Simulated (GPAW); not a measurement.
Two runs for the Al K edge of atom 3 in AlCr2 (I4/mmm). Run A: GPAW, LDA, excited-electron core hole (neutral cell), 15-atom cell with 6.3 Å between holes, 5×5×5 k points, dipole transitions, Gaussian full width 0.9 eV up to 4 eV, rising linearly to 3.5 eV at 25 eV. Run B differs in one choice.

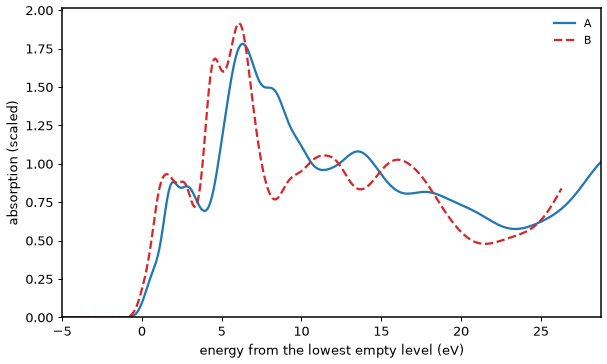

Energy from the lowest empty level; intensity scaled to a mean of 1 over the first 20 eV.

**Question.** What was changed?
a) the broadening
b) the size of the supercell
c) the plane-wave cutoff
d) the volume of the cell

(b): run B changes the supercell atoms from 15 to 3, and the k mesh follows the cell. The scaled spectrum changes by 28 % r.m.s. A shift of -1.0 eV leaves 18 %. The highest intensity below 16 eV goes from 6.3 eV (1.78) to 6.1 eV (1.92). Other settings could leave a like mark; this is the one that was changed.

Run times and hardware (GPAW, LDA, spin-polarised, AlCr2, cutoff 430 eV), all on 4 MPI ranks of Intel Xeon Platinum 8488C (Sapphire Rapids), shared host:

| run | atoms | k-mesh | spectrum's k-mesh | empty bands | core hole | wall time |
| --- | --- | --- | --- | --- | --- | --- |
| SCF | 3 | 12×12×12 | – | – | – | 68 s |
| core-level spectrum | 15 | 4×4×4 | 5×5×5 | 163 | XCH | 3.8 min |
| core-level spectrum (altered settings) | 3 | 6×6×6 | 7×7×7 | 35 | XCH | 41 s |

[Hosts, paths, dates, database ids (printed as entryN), source tags and the programs' standing remarks are cut or masked in the printed files.]

[Lists of maxima count a maximum above −3 eV only where it reaches 4 % of the highest in the window and stands out from its surroundings by 2 % of it (1.5 % where it reaches 55 %); shoulders and weaker maxima are passed over, and of the rest the first, up to two pre-edge ones and the few strongest are named.]
